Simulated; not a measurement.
# Zr3Si: which structure is lowest, part 3 of 3

Aim: relax 3 candidate structures of Zr3Si by the same steps and rank them by energy.

DFT PBE, scalar-relativistic, plane waves, PAW. Earlier steps stand in the parts before.

## 9. The relaxation (candidate C)

Contents of input.yaml:

```yaml
crystal:
  lattice:
    - [4.3027484292, 0.0, 0.0]
    - [0.0, 4.3027484292, 0.0]
    - [0.0, 0.0, 4.2585221808]
  atoms:
    - { symbol: Zr, position: [0.0, 0.5, 0.5] }
    - { symbol: Zr, position: [0.5, 0.0, 0.5] }
    - { symbol: Zr, position: [0.5, 0.5, 0.0] }
    - { symbol: Si, position: [0.0, 0.0, 0.0] }
basis:
  ecutwfc: 420
kpoints:
  mp_grid: { grid: [12, 12, 12] }
hamiltonian:
  xc: pbe
scf:
  occupations: { method: gaussian, width: 0.1 }
output:
  forces: true
  stress: true
  eigenvalues: true
relax:
  adjacent_minimum: "off"
  f_tol: 0.01
  max_steps: 80
  cell: { stress_tol: 0.05 }
```

On the command line:

```bash
$ dft run input.yaml --threads 1 --pin off --max-ram 2560MiB --backend cpu --events-out ev --progress --plain --runs-dir out
```

Standard output:

```text
Warning: RAYON_NUM_THREADS=1 ignored (pool sized by the plan → 1); use --threads N
Engine: dft, x86_64-unknown-linux-gnu
Pseudopotentials: kind: paw
Pseudopotential: Zr, paw, valence charge 12, recommended cutoff 420 eV (normal), Zr.paw
Pseudopotential: Si, paw, valence charge 4, recommended cutoff 420 eV (normal), Si.paw
Functional definition: PBE
  parameter kappa = 0.804
  parameter beta = 0.06672455060314922
  exchange = pbe_x(kappa = kappa, mu = beta*pi^2/3)
  correlation = pbe_c(beta = beta)
Crystal: 4 atoms, lattice volume = 78.841 Å³
Basis set: ecut = 420 eV, 1543 PW (Γ), exchange–correlation on 60×60×60 points (8 copies of the dense FFT grid, shifted against one another)
Bands: 24, of which v1, the nominal top of the filled ones, is band 20 counted from 1 (19 counted from 0)
Symmetry: 16 space group operations
Space group: P4/mmm (ITA 123), of the structure as read, at distance tolerance 4.3e-5 Å
k-points: 196 of 1728
Non-local potential: Zr, projectors of the file, l = 0: 3, l = 1: 2, l = 2: 2, l = 3: 2
Non-local potential: Si, projectors of the file, l = 0: 2, l = 1: 2, l = 2: 2
PAW form: soft (Blöchl's): semilocal exchange-correlation on the pseudo side does not see the compensation charge
PAW one-centre angular grid: Zr, 590 points (default); XC on 64 Gauss nodes
PAW one-centre angular grid: Si, 110 points (default); XC on 64 Gauss nodes
Initial density: superposition of atomic densities (neutral atoms: chi_scale 0, normalization atom), corrected by the library's trained network
Initial wavefunctions: pseudopotential atomic-orbital guess
Functional: x = pbe(κ = 0.804, μ = 0.2195149727645171), c = pbe(β = 0.06672455060314922)
SCF iter   1: F=—  HF=-13188.795979 eV  |F-HF|=—  |Δ(HF+E_count)|=         —  Δρ=4.67e-3  dr2=1.81e-2  ethr=1.77e-3  ⟨swp⟩=4.5  Hψ=19660  notcnv=0
preconditioner: auto → Kerker (q_TF=auto, 2.437 Å⁻¹)  [metal: Δε(μ)=0.010 eV  Ē_g=3.953 eV  σ=0.100 eV  W_gap=0.06  n_scr=18 (ndim 8)  ℏωp=16.7 eV  f_vac=0.000  D(μ)=4.28/eV (n_scr^D=32)]
SCF iter   2: F=—  HF=-13188.792203 eV  |F-HF|=—  |Δ(HF+E_count)|=   3.78e-3  Δρ=2.69e-3  dr2=5.89e-3  ethr=4.52e-5  ⟨swp⟩=1.0  Hψ=6294  notcnv=0
SCF iter   3: F=—  HF=-13188.791010 eV  |F-HF|=—  |Δ(HF+E_count)|=   1.19e-3  Δρ=4.11e-4  dr2=1.40e-4  ethr=1.47e-5  ⟨swp⟩=2.0  Hψ=5888  notcnv=0
SCF iter   4: F=—  HF=-13188.790988 eV  |F-HF|=—  |Δ(HF+E_count)|=   2.27e-5  Δρ=9.10e-5  dr2=6.26e-6  ethr=3.49e-7  ⟨swp⟩=2.3  Hψ=7881  notcnv=0
SCF iter   5: F=—  HF=-13188.790963 eV  |F-HF|=—  |Δ(HF+E_count)|=   2.49e-5  Δρ=2.99e-5  dr2=1.18e-6  ethr=1.56e-8  ⟨swp⟩=2.0  Hψ=6756  notcnv=0
SCF iter   6: F=-13188.790963 eV  HF=-13188.790963 eV  |F-HF|=5.03e-8  |Δ(HF+E_count)|=   1.01e-7  Δρ=8.58e-6  dr2=8.77e-8  ethr=2.50e-10  ⟨swp⟩=3.2  Hψ=18652  notcnv=0
SCF 1 converged in 6 iterations: F = -13188.790963 eV  dr2 = 8.77e-8
relax step   1: F+E_penalty+E_count = -13188.79096253 eV  Δ(F+E_penalty+E_count) = +0.000e0 eV  max|allowed force component| = 1.681e-28 eV/Å  Δτ_max = 0.0000 Å  P = +1.619 GPa  Ω = 78.841 Å³  (6 SCF iters, dr2 threshold 1.00e-7 eV, accepted)
Crystal: 4 atoms, lattice volume = 81.820 Å³
Basis set: ecut = 420 eV, 1575 PW (Γ), exchange–correlation on 60×60×60 points (8 copies of the dense FFT grid, shifted against one another)
Initial density: handed on by an earlier stage of this run
Initial wavefunctions: those handed on with the density
iter 1 solved again at ethr=4.79e-6 eV; its pass at ethr=3.10e-3 eV (dr2=1.91e-3 eV) is discarded
SCF iter   1: F=—  HF=-13188.782975 eV  |F-HF|=—  |Δ(HF+E_count)|=         —  Δρ=1.03e-3  dr2=1.84e-3  ethr=4.79e-6  ⟨swp⟩=1.0  Hψ=25995  notcnv=0
preconditioner: auto → Kerker (q_TF=auto, 2.422 Å⁻¹)  [metal: Δε(μ)=0.007 eV  Ē_g=3.839 eV  σ=0.100 eV  W_gap=0.04  n_scr=18 (ndim 8)  ℏωp=16.4 eV  f_vac=0.000  D(μ)=4.39/eV (n_scr^D=32)]
SCF iter   2: F=—  HF=-13188.782664 eV  |F-HF|=—  |Δ(HF+E_count)|=   3.11e-4  Δρ=5.96e-4  dr2=6.51e-4  ethr=4.59e-6  ⟨swp⟩=1.0  Hψ=4705  notcnv=0
SCF iter   3: F=—  HF=-13188.782488 eV  |F-HF|=—  |Δ(HF+E_count)|=   1.77e-4  Δρ=9.84e-5  dr2=1.65e-5  ethr=1.63e-6  ⟨swp⟩=2.0  Hψ=6281  notcnv=0
SCF iter   4: F=—  HF=-13188.782493 eV  |F-HF|=—  |Δ(HF+E_count)|=   4.82e-6  Δρ=4.25e-5  dr2=1.44e-6  ethr=4.13e-8  ⟨swp⟩=2.0  Hψ=5939  notcnv=0
SCF iter   5: F=-13188.782492 eV  HF=-13188.782492 eV  |F-HF|=2.37e-8  |Δ(HF+E_count)|=   1.72e-7  Δρ=6.04e-6  dr2=4.79e-8  ethr=1.00e-9  ⟨swp⟩=5.2  Hψ=20684  notcnv=0
SCF 2 converged in 5 iterations: F = -13188.782492 eV  dr2 = 4.79e-8
relax step   2: F+E_penalty+E_count = -13188.78249231 eV  Δ(F+E_penalty+E_count) = +8.470e-3 eV  max|allowed force component| = 5.818e-30 eV/Å  Δτ_max = 0.0000 Å  P = -2.411 GPa  Ω = 81.820 Å³  energy of the carried Pulay correction = -4.228e-4 eV  (5 SCF iters, dr2 threshold 4.00e-7 eV, rejected (line search))
Crystal: 4 atoms, lattice volume = 80.003 Å³
Basis set: ecut = 420 eV, 1559 PW (Γ), exchange–correlation on 60×60×60 points (8 copies of the dense FFT grid, shifted against one another)
iter 1 solved again at ethr=1.47e-6 eV; its pass at ethr=3.10e-3 eV (dr2=5.89e-4 eV) is discarded
SCF iter   1: F=—  HF=-13188.797015 eV  |F-HF|=—  |Δ(HF+E_count)|=         —  Δρ=5.92e-4  dr2=6.01e-4  ethr=1.47e-6  ⟨swp⟩=1.1  Hψ=27296  notcnv=0
preconditioner: auto → Kerker (q_TF=auto, 2.431 Å⁻¹)  [metal: Δε(μ)=0.010 eV  Ē_g=3.892 eV  σ=0.100 eV  W_gap=0.06  n_scr=18 (ndim 8)  ℏωp=16.6 eV  f_vac=0.000  D(μ)=4.39/eV (n_scr^D=32)]
SCF iter   2: F=—  HF=-13188.796911 eV  |F-HF|=—  |Δ(HF+E_count)|=   1.04e-4  Δρ=3.47e-4  dr2=2.24e-4  ethr=1.47e-6  ⟨swp⟩=1.0  Hψ=4704  notcnv=0
SCF iter   3: F=—  HF=-13188.796849 eV  |F-HF|=—  |Δ(HF+E_count)|=   6.24e-5  Δρ=4.34e-5  dr2=1.59e-6  ethr=5.59e-7  ⟨swp⟩=2.0  Hψ=6288  notcnv=0
SCF iter   4: F=—  HF=-13188.796833 eV  |F-HF|=—  |Δ(HF+E_count)|=   1.55e-5  Δρ=1.69e-5  dr2=2.98e-7  ethr=3.99e-9  ⟨swp⟩=2.2  Hψ=7018  notcnv=0
SCF iter   5: F=—  HF=-13188.796833 eV  |F-HF|=—  |Δ(HF+E_count)|=   4.12e-8  Δρ=3.17e-6  dr2=1.43e-8  ethr=7.45e-10  ⟨swp⟩=2.0  Hψ=6210  notcnv=0
SCF iter   6: F=—  HF=-13188.796833 eV  |F-HF|=—  |Δ(HF+E_count)|=   2.56e-9  Δρ=6.89e-7  dr2=4.71e-10  ethr=3.58e-11  ⟨swp⟩=2.0  Hψ=6342  notcnv=0
SCF iter   7: F=-13188.796833 eV  HF=-13188.796833 eV  |F-HF|=3.64e-12  |Δ(HF+E_count)|=  7.82e-11  Δρ=1.30e-7  dr2=1.45e-11  ethr=1.00e-12  ⟨swp⟩=4.2  Hψ=17544  notcnv=0
SCF 3 converged in 7 iterations: F = -13188.796833 eV  dr2 = 1.45e-11
relax step   3: F+E_penalty+E_count = -13188.79683318 eV  Δ(F+E_penalty+E_count) = -5.871e-3 eV  max|allowed force component| = 1.258e-29 eV/Å  Δτ_max = 0.0000 Å  P = -0.038 GPa  Ω = 80.003 Å³  energy of the carried Pulay correction = -1.670e-4 eV  (7 SCF iters, accepted)
Crystal: 4 atoms, lattice volume = 79.995 Å³
Basis set: ecut = 420 eV, 1551 PW (Γ), exchange–correlation on 60×60×60 points (8 copies of the dense FFT grid, shifted against one another)
iter 1 solved again at ethr=3.90e-8 eV; its pass at ethr=3.10e-3 eV (dr2=1.56e-5 eV) is discarded
SCF iter   1: F=—  HF=-13188.796957 eV  |F-HF|=—  |Δ(HF+E_count)|=         —  Δρ=1.06e-4  dr2=1.57e-5  ethr=3.90e-8  ⟨swp⟩=2.3  Hψ=25342  notcnv=0
preconditioner: auto → Kerker (q_TF=auto, 2.431 Å⁻¹)  [metal: Δε(μ)=0.003 eV  Ē_g=3.896 eV  σ=0.100 eV  W_gap=0.02  n_scr=18 (ndim 8)  ℏωp=16.6 eV  f_vac=0.000  D(μ)=4.38/eV (n_scr^D=32)]
SCF iter   2: F=—  HF=-13188.796939 eV  |F-HF|=—  |Δ(HF+E_count)|=   1.77e-5  Δρ=5.28e-5  dr2=2.12e-6  ethr=3.90e-8  ⟨swp⟩=1.9  Hψ=5441  notcnv=0
SCF iter   3: F=—  HF=-13188.796939 eV  |F-HF|=—  |Δ(HF+E_count)|=   1.68e-7  Δρ=2.01e-5  dr2=4.23e-7  ethr=5.29e-9  ⟨swp⟩=1.4  Hψ=4920  notcnv=0
SCF iter   4: F=-13188.796939 eV  HF=-13188.796939 eV  |F-HF|=4.39e-9  |Δ(HF+E_count)|=   5.15e-8  Δρ=3.45e-6  dr2=1.16e-8  ethr=7.02e-11  ⟨swp⟩=3.0  Hψ=18876  notcnv=0
SCF 4 converged in 4 iterations: F = -13188.796939 eV  dr2 = 1.16e-8
relax step   4: F+E_penalty+E_count = -13188.79693874 eV  Δ(F+E_penalty+E_count) = -1.056e-4 eV  max|allowed force component| = 4.635e-30 eV/Å  Δτ_max = 0.0000 Å  P = -0.027 GPa  Ω = 79.995 Å³  energy of the carried Pulay correction = -1.661e-4 eV  (4 SCF iters, dr2 threshold 2.81e-8 eV, accepted)
Crystal: 4 atoms, lattice volume = 79.976 Å³
iter 1 solved again at ethr=1.78e-7 eV; its pass at ethr=3.10e-3 eV (dr2=7.14e-5 eV) is discarded
SCF iter   1: F=—  HF=-13188.797071 eV  |F-HF|=—  |Δ(HF+E_count)|=         —  Δρ=2.25e-4  dr2=7.18e-5  ethr=1.78e-7  ⟨swp⟩=2.3  Hψ=25357  notcnv=0
preconditioner: auto → Kerker (q_TF=auto, 2.431 Å⁻¹)  [metal: Δε(μ)=0.001 eV  Ē_g=3.897 eV  σ=0.100 eV  W_gap=0.01  n_scr=18 (ndim 8)  ℏωp=16.6 eV  f_vac=0.000  D(μ)=4.37/eV (n_scr^D=32)]
SCF iter   2: F=—  HF=-13188.797045 eV  |F-HF|=—  |Δ(HF+E_count)|=   2.55e-5  Δρ=1.12e-4  dr2=9.77e-6  ethr=1.78e-7  ⟨swp⟩=1.9  Hψ=5437  notcnv=0
SCF iter   3: F=—  HF=-13188.797046 eV  |F-HF|=—  |Δ(HF+E_count)|=   7.35e-7  Δρ=4.30e-5  dr2=1.98e-6  ethr=2.44e-8  ⟨swp⟩=1.4  Hψ=4908  notcnv=0
SCF iter   4: F=—  HF=-13188.797046 eV  |F-HF|=—  |Δ(HF+E_count)|=   2.49e-7  Δρ=7.53e-6  dr2=5.29e-8  ethr=4.95e-9  ⟨swp⟩=2.0  Hψ=5911  notcnv=0
SCF iter   5: F=-13188.797046 eV  HF=-13188.797046 eV  |F-HF|=1.03e-9  |Δ(HF+E_count)|=   1.49e-8  Δρ=1.85e-6  dr2=2.91e-9  ethr=3.54e-11  ⟨swp⟩=4.1  Hψ=17675  notcnv=0
SCF 5 converged in 5 iterations: F = -13188.797046 eV  dr2 = 2.91e-9
relax step   5: F+E_penalty+E_count = -13188.79704568 eV  Δ(F+E_penalty+E_count) = -1.069e-4 eV  max|allowed force component| = 2.564e-30 eV/Å  Δτ_max = 0.0000 Å  P = -0.000 GPa  Ω = 79.976 Å³  energy of the carried Pulay correction = -1.637e-4 eV  (5 SCF iters, dr2 threshold 1.42e-8 eV, accepted)
Initial wavefunctions: pseudopotential atomic-orbital guess (no wavefunctions were taken with the density)
iter 1 solved again at ethr=2.71e-8 eV; its pass at ethr=3.10e-3 eV (dr2=1.09e-5 eV) is discarded
SCF iter   1: F=—  HF=-13188.797234 eV  |F-HF|=—  |Δ(HF+E_count)|=         —  Δρ=1.99e-5  dr2=3.42e-8  ethr=2.71e-8  ⟨swp⟩=3.1  Hψ=33772  notcnv=0
preconditioner: auto → Kerker (q_TF=auto, 2.431 Å⁻¹)  [metal: Δε(μ)=0.002 eV  Ē_g=3.898 eV  σ=0.100 eV  W_gap=0.01  n_scr=18 (ndim 8)  ℏωp=16.6 eV  f_vac=0.000  D(μ)=4.37/eV (n_scr^D=32)]
SCF iter   2: F=—  HF=-13188.797218 eV  |F-HF|=—  |Δ(HF+E_count)|=   1.65e-5  Δρ=1.04e-5  dr2=8.91e-9  ethr=8.55e-11  ⟨swp⟩=2.0  Hψ=8607  notcnv=0
SCF iter   3: F=—  HF=-13188.797218 eV  |F-HF|=—  |Δ(HF+E_count)|=   7.62e-8  Δρ=7.09e-7  dr2=1.82e-10  ethr=2.23e-11  ⟨swp⟩=2.2  Hψ=8192  notcnv=0
SCF iter   4: F=-13188.797218 eV  HF=-13188.797218 eV  |F-HF|=1.82e-12  |Δ(HF+E_count)|=  1.53e-10  Δρ=2.02e-7  dr2=2.61e-11  ethr=1.00e-12  ⟨swp⟩=4.8  Hψ=19023  notcnv=0
SCF 6 converged in 4 iterations: F = -13188.797218 eV  dr2 = 2.61e-11
relax step   6: F+E_penalty+E_count = -13188.79721763 eV  Δ(F+E_penalty+E_count) = -1.720e-4 eV  max|allowed force component| = 3.599e-30 eV/Å  Δτ_max = 0.0000 Å  P = +0.001 GPa  Ω = 79.976 Å³  stress off target by 1.54e-2 GPa  SCF on the basis re-selected at this cell (its energy is not comparable with the rows above)  (4 SCF iters)
basis re-selected at this cell: Δ(F+E_penalty+E_count) = -1.720e-4 eV, ΔP = +0.001 GPa vs the last step (what re-selecting the basis moved, of the pressure what is left beyond the Pulay correction that the steps carried, after the strain that the cell walked since its last selection, with what the two solves' SCF thresholds leave and, on support functions, any second-order correction that the steps lacked; it is no measure of the basis error at this ecutwfc). This SCF's stress stands 1.54e-2 GPa from its target on what of the cell is left free (relax.cell.stress_tol is 5.00e-2 GPa) and its largest allowed force component is 3.60e-30 eV/Å (relax.f_tol is 1.00e-2 eV/Å): within both
SCF converged after 4 iterations
Free energy (F): -13188.797218 eV
Harris-Foulkes:  -13188.797218 eV  (|F-HF|=1.82e-12)
Internal energy: -13188.775345 eV  (E = F + TS)
E sigma→0 (E₀):  -13188.786281 eV
Entropy (-TS):   -0.021873 eV (-5.468 meV/atom)
Fermi energy:    14.202687 eV
--- Per-component energies (eV) ---
  E_band       = -247.601093
  E_kinetic    = 1043.978520
  E_local      = -1981.468432  (includes V_loc(G=0)·N_el)
  E_nonlocal   = 266.981745
  E_hartree    = 644.901563
  E_xc         = -542.087194
  E_vxc        = -622.317224  (∫ρ·V_xc dr)
  E_paw        = -9375.515160  (= ΣΔE_a)
  E_vpaw       = -244.578914  (= ΣTr[D̂ρ^β])
  E_aug_tail   = 0.000080  (compensation charges beyond the density's cutoff)
  E_ewald      = -3245.566469
  E_smearing   = -0.021873  (= −TS)
  E_closure    = 0.000000  (closes the sum)
  Σ components = -13188.797218   (vs F -13188.797218, Δ=0.00e0)
--- Forces (eV/Å), atoms counted from 1 ---
  atom   1  Zr    -0.00000000     0.00000000     0.00000000
  atom   2  Zr     0.00000000     0.00000000     0.00000000
  atom   3  Zr     0.00000000    -0.00000000     0.00000000
  atom   4  Si     0.00000000     0.00000000     0.00000000
  max |Σ_I F_I| component: 8.09e-30 eV/Å
--- Stress (GPa, compression-positive) ---
       -0.006336       0.000000      -0.000000
        0.000000      -0.006336       0.000000
       -0.000000       0.000000       0.015374
  P = ⅓ Tr σ = 0.0009 GPa (0.009 kbar)
--- Band table (eV; the first three rows and the last of 196) ---
  k-point 0: bands = ["-34.5129", "-34.2582", "-34.2572", "-12.9717", "-12.9717", "-12.9716", "-12.3911", "-12.3903", "-12.3903", "-11.9495", "-11.9495", "-11.9491", "5.1660", "10.1206", "11.7336", "11.7353", "12.2158", "12.2171", "12.2171", "13.6758", "13.6758", "13.6816", "16.3934", "16.3934"]
  k-point 1: bands = ["-34.5090", "-34.2611", "-34.2581", "-12.9621", "-12.9621", "-12.9579", "-12.3939", "-12.3939", "-12.3930", "-11.9688", "-11.9570", "-11.9570", "5.2247", "10.1850", "11.5961", "11.8146", "12.1897", "12.1897", "12.2490", "13.6866", "13.6911", "13.6911", "16.3080", "16.5337"]
  k-point 2: bands = ["-34.4979", "-34.2724", "-34.2580", "-12.9343", "-12.9343", "-12.9177", "-12.4050", "-12.4050", "-12.3984", "-12.0257", "-11.9773", "-11.9773", "5.3949", "10.3481", "11.2294", "12.0513", "12.1070", "12.1070", "12.3458", "13.7725", "13.7725", "13.7781", "16.0617", "16.8925"]
  k-point 195: bands = ["-34.3411", "-34.3411", "-34.3402", "-13.2402", "-12.9537", "-12.9537", "-12.9527", "-12.0563", "-12.0549", "-12.0549", "-11.9177", "-11.9157", "6.2098", "11.6163", "11.6163", "11.6177", "12.2460", "12.2480", "12.2480", "14.8423", "14.8490", "14.8490", "16.0907", "16.1764"]
--- Relaxed structure (5 steps of the walk, 4 accepted, 1 SCFs on fresh bases) ---
  F+E_penalty+E_count = -13188.79721763 eV   max|allowed force component| = 3.599e-30 eV/Å   (the final SCF, on the basis selected at the relaxed cell)
  cell:  # Å, volume = 79.9758 Å³
    - [4.309375644975837, -2.8988612240133037e-34, 7.730305812600465e-34]
    - [-6.764009522697709e-34, 4.309375644975837, -2.657289455345529e-34]
    - [1.3388979011510745e-33, -2.6299762285890524e-34, 4.306551210489568]
  atoms:
    - { symbol: Zr, position: [3.7875915703559437e-35, 0.5, 0.49999999999999994] }
    - { symbol: Zr, position: [0.5, 7.594853264273927e-37, 0.49999999999999994] }
    - { symbol: Zr, position: [0.5, 0.5, 4.968601175826078e-38] }
    - { symbol: Si, position: [-3.328622020572476e-35, -6.17423322922997e-37, -8.281001959708901e-38] }
```

It took 2.6 min on 1 thread of Intel Xeon Platinum 8259CL at 2.50GHz (Skylake/Cascade Lake), shared host; peak memory 0.65 GiB.

Step by step:

```csv
step,energy from step 1 (eV/cell),largest force component (eV/Å),pressure (GPa),volume (Å³)
1,0.0000,0.0000,1.62,78.84
2,0.0085,0.0000,-2.41,81.82
3,-0.0059,0.0000,-0.04,80.00
4,-0.0060,0.0000,-0.03,80.00
5,-0.0061,0.0000,0.00,79.98
6,-0.0063,0.0000,0.00,79.98
```

Step 1 is the start. Step 6 repeats the geometry before it on a plane-wave basis chosen anew for that cell, so its energy need not be comparable with the rows above. Step 2 was tried and not accepted.

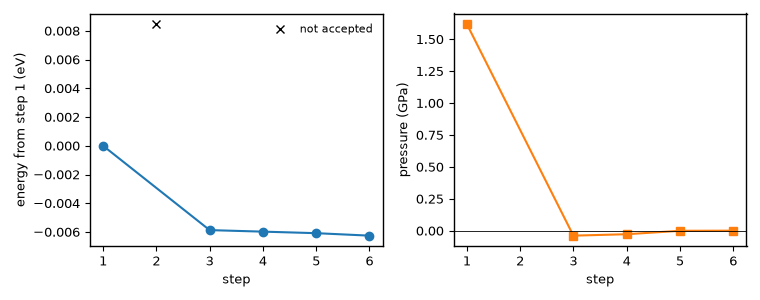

Energy and pressure along the relaxation.

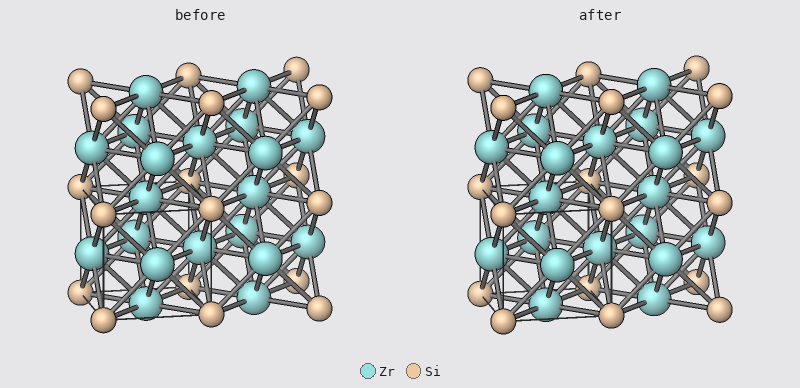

Before and after, at one scale. The change is too small to see at this scale.

|  | before | after | change |
| --- | --- | --- | --- |
| a (Å) | 4.303 | 4.309 | +0.2 % |
| b (Å) | 4.303 | 4.309 | +0.2 % |
| c (Å) | 4.259 | 4.307 | +1.1 % |
| volume (Å³/atom) | 19.71 | 19.99 | +1.4 % |
| shortest distance (Å) | 3.027 | 3.046 | +0.6 % |
| space group (0.01 Å) | P4/mmm | Pm-3m | changed |

The run keeps the 16 symmetry operations of the start, so it could not have lowered the symmetry.

## 10. Variant: symmetry.detect false, mp_grid.grid [10, 10, 10]

Contents of input.yaml:

```yaml
crystal:
  lattice:
    - [4.309375645, 0.0, 0.0]
    - [0.0, 4.309375645, 0.0]
    - [0.0, 0.0, 4.3065512105]
  atoms:
    - { symbol: Zr, position: [0.0, 0.5, 0.5] }
    - { symbol: Zr, position: [0.5, 0.0, 0.5] }
    - { symbol: Zr, position: [0.5, 0.5, 0.0] }
    - { symbol: Si, position: [0.0, 0.0, 0.0] }
  symmetry: { detect: false }
basis:
  ecutwfc: 420
kpoints:
  mp_grid: { grid: [10, 10, 10] }
hamiltonian:
  xc: pbe
scf:
  occupations: { method: gaussian, width: 0.1 }
output:
  forces: true
  eigenvalues: true
  stress: true
```

On the command line:

```bash
$ dft run input.yaml --threads 1 --pin off --max-ram 2560MiB --backend cpu --events-out ev --progress --plain --runs-dir out
```

Standard output, shortened:

```text
Warning: RAYON_NUM_THREADS=1 ignored (pool sized by the plan → 1); use --threads N
[...]
Pseudopotentials: kind: paw
Pseudopotential: Zr, paw, valence charge 12, recommended cutoff 420 eV (normal), Zr.paw
Pseudopotential: Si, paw, valence charge 4, recommended cutoff 420 eV (normal), Si.paw
Functional definition: PBE
[...]
Crystal: 4 atoms, lattice volume = 79.976 Å³
[...]
  atom   1  Zr    -0.00000006     0.00000002    -0.00000006
  atom   2  Zr     0.00000006    -0.00000004    -0.00000005
  atom   3  Zr     0.00000007     0.00000001     0.00000004
  atom   4  Si    -0.00000004    -0.00000001     0.00000003
[...]
--- Stress (GPa, compression-positive) ---
       -0.007139       0.000000       0.000000
        0.000000      -0.007168       0.000000
        0.000000       0.000000       0.011068
  P = ⅓ Tr σ = -0.0011 GPa (-0.011 kbar)
--- Band table (eV; the first three rows and the last of 504) ---
[... band rows left out ...]
[...]
```

Wall time 1.7 min (1 thread of Intel Xeon Platinum 8259CL at 2.50GHz (Skylake/Cascade Lake), shared host); peak memory 1 GiB.

```csv
run,ending,energy change,pressure (GPa),gap (eV),force (eV/Å),cycles,time
step 9,converged,0,0.0,0.00,0.00,-,2.6 min
variant,converged,+0.4 meV/atom,0.0,0.00,0.00,6,1.7 min
```

Changing the use of symmetry and k-point mesh hardly moves the energy: +0.4 meV/atom.

## 11. Results

The summary covers parts 1 to 3. Changes of volume or cell count from the first structure of part 1.

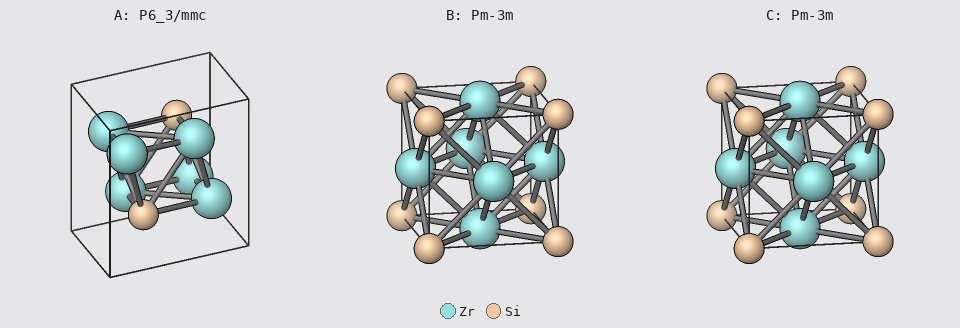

The relaxed structures, one cell each, at one scale.

Formation energies count from the elements, computed with the same settings in runs not shown here.

| candidate | start | space group at the end | atoms | volume (Å³/atom) | energy above the lowest (meV/atom) | gap on the mesh (eV) | formation energy (eV/atom) |
| --- | --- | --- | --- | --- | --- | --- | --- |
| B | Cu3Au (L1_2) type (Pm-3m, No. 221) | Pm-3m | 4 | 19.99 | 0.0 | 0.00 | -0.368 |
| C | Cu3Pd type (P4/mmm, No. 123) | Pm-3m | 4 | 19.99 | 0.0 | 0.00 | -0.368 |
| A | structure listed in a database for this formula (P6_3/mmc, No. 194) | P6_3/mmc | 8 | 19.97 | 4.0 | 0.00 | -0.364 |

B and C end within 0.1 meV/atom of each other in the same space group, most likely the same structure. The ranking holds among these candidates alone. Candidate C ended in another space group than at the start: P4/mmm to Pm-3m. With -0.37 eV/atom the lowest lies under the elements, which doesn't yet make it stable against other compounds of them.
